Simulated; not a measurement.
# As vacancy in AlAs: how the atoms around it move

An As vacancy in AlAs, a crystal with space group F4̄3m: charge state −1, in a supercell of 53 atoms. The atoms were relaxed with r²SCAN.

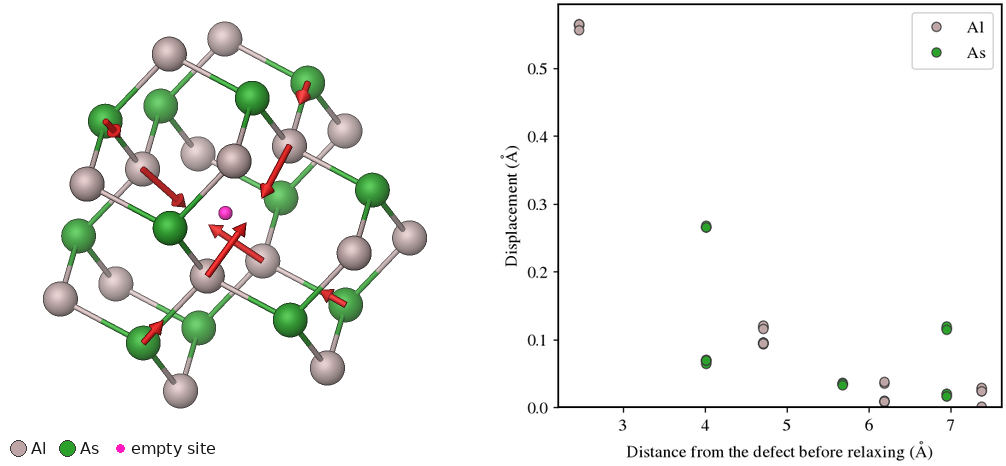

Left: the surroundings of the defect before relaxing, with arrows 3 times as long as the displacements. Right: how far each atom moves.

The nearest neighbours of the empty site are four Al. Their distance from it shrinks from 2.46 to 2.12 Å on average. The largest displacement is 0.57 Å; beyond 6.0 Å, half the shortest distance between a defect and its periodic image, no atom moves by more than 0.12 Å.

Cost of the run (relaxation of atoms, r2SCAN, Al27As26, 53 atoms, charge -1, k-mesh 2×2×2, cutoff 500 eV): 13 min of wall time on 4 threads of Arm Neoverse V2, shared host.
